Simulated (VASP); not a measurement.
# SrFeO3: accuracy against cost in the smearing and precision settings, part 4 of 4

Aim: find what the smearing and precision settings change for SrFeO3, and what they cost. The series runs use PBEsol. The start is a computed cell from the Materials Project.

VASP 6.6.1; PBEsol, spin-polarised from a ferromagnetic start (one magnetic atom a cell); plane waves and PAW (Sr_sv, Fe, O).

Still holding for the runs below: Oxides and halides of Fe are often magnetic insulators, and a metal at this level, without U or exact exchange, may be an artefact.

Still holding for the runs below: The cell holds one magnetic atom, so no antiferromagnetic order fits into it. Experiment finds antiferromagnetic order in this phase (below 133 K, arxiv:1207.0921), so this ferromagnetic run describes another state. The k-mesh is coarse for a metal.

So far. Step 19 (Precision settings: LREAL = Auto): Against PREC = Accurate, on which this run builds, the energy moves by -0.25 meV an atom and the pressure by -0.01 GPa, after 16 cycles in 29 s. Step 20 (Precision settings: ADDGRID on): Against PREC = Accurate, on which this run builds, the energy moves by -0.01 meV an atom while the pressure stays within 0.01 GPa, after 16 cycles in 30 s.

## Step 21: Precision settings: LASPH off

Contents of INCAR:

```
SYSTEM = SrFeO3
PREC = Accurate
ENCUT = 520
EDIFF = 1E-06
NELM = 100
ISMEAR = -1
SIGMA = 0.05
LREAL = .FALSE.
ALGO = Normal
GGA = PS
NBANDS = 28
ISPIN = 2
MAGMOM = 0 3 0 0 0
LASPH = .FALSE.
LMAXMIX = 4
LORBIT = 11
LWAVE = .FALSE.
LCHARG = .FALSE.
KPAR = 4
ISIF = 2
```

Contents of POSCAR:

```
SrFeO3
1.0
    3.8288137933      0.0000000000      0.0000000000
    0.0000000000      3.8288137933      0.0000000000
    0.0000000000      0.0000000000      3.8288137933
Sr Fe O
1 1 3
Direct
    0.0000000000      0.0000000000      0.0000000000
    0.5000000000      0.5000000000      0.5000000000
    0.0000000000      0.5000000000      0.5000000000
    0.5000000000      0.0000000000      0.5000000000
    0.5000000000      0.5000000000      0.0000000000
```

Contents of KPOINTS:

```
Automatic mesh
0
Gamma
6 6 6
0 0 0
```

The projector-augmented-wave data sets are Sr_sv, Fe and O (PBE family, release 64).

Started as:

```sh
> mpirun -np 4 vasp_std
```

The program printed:

```text
[... set-up lines as in an earlier step ...]
 entering main loop
       N       E                     dE             d eps       ncg     rms          rms(c)
DAV:   1     0.314751720153E+03    0.31475E+03   -0.17917E+04  2240   0.139E+03
[... 1 cycle as in an earlier step ...]
DAV:   3    -0.467812516592E+02   -0.30869E+02   -0.30115E+02  2832   0.119E+02
[... 1 cycle as in an earlier step ...]
DAV:   5    -0.478212201161E+02   -0.22532E-01   -0.22517E-01  2736   0.241E+00    0.336E+01
DAV:   6    -0.505571367855E+02   -0.27359E+01   -0.60278E+01  2920   0.967E+01    0.643E+01
DAV:   7    -0.374858736502E+02    0.13071E+02   -0.36467E+01  2492   0.115E+02    0.162E+01
DAV:   8    -0.366309026928E+02    0.85497E+00   -0.41773E+00  3204   0.260E+01    0.631E+00
[...]
DAV:  15    -0.366545250084E+02    0.61728E-05   -0.15178E-05  3188   0.762E-02    0.352E-02
DAV:  16    -0.366545233168E+02    0.16917E-05   -0.54896E-06  2812   0.359E-02    0.170E-02
DAV:  17    -0.366545230214E+02    0.29540E-06   -0.10698E-06  1608   0.147E-02
   1 F= -.36654523E+02 E0= -.36644359E+02  d E =-.203277E-01  mag=     3.3898
```

Elapsed: 19 s, on 4 MPI ranks of AMD EPYC 7R43, shared host; peak memory 0.69 GiB; 74 s of CPU time.

From OUTCAR (step 21):

```text
  Total       -1.6688380     -1.6688380     -1.6688380      0.0000000      0.0000000      0.0000000
  in kB      -47.6356431    -47.6356431    -47.6356431      0.0000000      0.0000000      0.0000000
  external PRESSURE =     -47.6356431 kB  Pullay stress =       0.0000000 kB

  FREE ENERGIE OF THE ION-ELECTRON SYSTEM (eV)
  ---------------------------------------------------
  free  energy   TOTEN  =       -36.6545230214 eV

  energy  without entropy=      -36.6341952893  energy(sigma->0) =      -36.64435916

 magnetization (x)
# of ion       s       p       d       tot
------------------------------------------
    1        0.002   0.005   0.006   0.012
    2        0.013   0.011   2.728   2.752
    3        0.010   0.138   0.000   0.148
    4        0.010   0.138   0.000   0.148
    5        0.010   0.138   0.000   0.148
--------------------------------------------------
tot          0.044   0.429   2.734   3.208

[... 3 parts as in an earlier step ...]

[... 1 further part left out ...]
[key lines of the parts left out:]
E-fermi :   3.6595
```

Against PREC = Accurate, on which this run builds, the energy moves by +2.78 meV an atom and the pressure by +0.20 GPa, after 17 cycles in 19 s.

## Step 22: The precision settings series as a table

This step: convergence of PBEsol results with the precision; plane waves and PAW (VASP 6.6.1).

This step runs nothing: it gathers the runs above.

Differences are taken from the run with PREC = Normal. Results of the series, by row:

| setting | status | energy less the reference (meV/atom) | pressure (GPa) | moment (μB) | SCF cycles | wall time (s) |
| --- | --- | --- | --- | --- | --- | --- |
| PREC = Low | converged | -1.168 | -4.891 | 3.356 | 16 | 18.2 |
| PREC = Medium | converged | -0.1363 | -4.966 | 3.353 | 16 | 21 |
| PREC = Normal | converged | 0 | -4.969 | 3.353 | 16 | 20 |
| PREC = Single | converged | -0.5258 | -4.92 | 3.353 | 16 | 23 |
| PREC = Accurate | converged | 0.00255 | -4.961 | 3.353 | 16 | 21 |
| LREAL = Auto | converged | -0.2507 | -4.975 | 3.353 | 16 | 29 |
| ADDGRID = .TRUE. | converged | -0.00389 | -4.963 | 3.353 | 16 | 30 |
| LASPH = .FALSE. | converged | 2.785 | -4.764 | 3.39 | 17 | 19.2 |

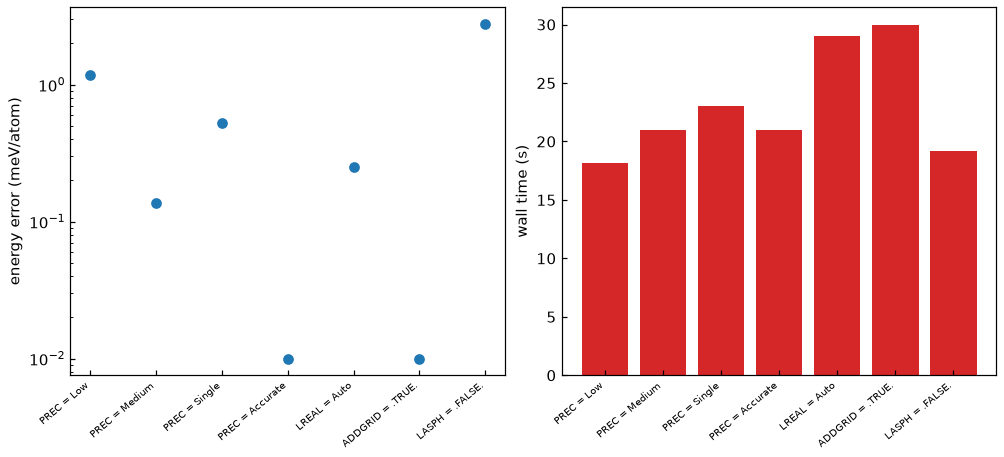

The energy error in size, against the reference run (errors under 0.01 are drawn at 0.01), and the wall time by setting.

## Step 23: What came out

| Property | Result |
| --- | --- |
| spread of the pressure over the smearing | 1.73 GPa |
| spread of the energy over the smearing | 42.0 meV/atom |
| spread of the pressure over the precision settings | 0.211 GPa |
| spread of the energy over the precision settings | 3.95 meV/atom |

What this shows: The usual rule keeps the entropy term T·S under 1 meV an atom, which holds up to a width of 0.01 eV for Fermi-Dirac and 0.2 eV for second-order Methfessel-Paxton. That rule is made for Methfessel-Paxton; with the other schemes the zero-width estimate is the energy to use. Farthest in energy from the narrowest smearing lies ISMEAR = -1, SIGMA = 0.5 (+37.7 meV an atom, +1.54 GPa). On a fixed mesh a narrow width is not the exact answer for a metal: it samples the Fermi surface more noisily. Among the precision settings, LASPH = .FALSE. moves the energy most against PREC = Accurate (+2.8 meV an atom), and LASPH = .FALSE. the pressure (+0.20 GPa). No setting beats the 21 s of PREC = Accurate by a fifth or more; the slowest converged run is ADDGRID = .TRUE., at 30 s. On a shared host such times are rough. LREAL = Auto is slower here: projection in real space pays only in large cells. Forces vanish by symmetry in this cell, so the series can't test them.

[Lines on the potential files, build, host, timing and source positions are cut from VASP's logs without a mark.]

[Logs are printed without paths, hosts, clocks, repeated set-up lines and the standing remarks that a program may print on its own settings, such as how far it seeks lower states.]

[Hosts, paths, dates, database ids (printed as entryN), source tags and the programs' standing remarks are cut or masked in the printed files.]

[A measured line is paired with the nearest computed mode of its activity, which favours agreement.]

[In band tables of VASP the shares of atoms and orbitals are scaled to a sum of 1 inside the atoms' spheres.]
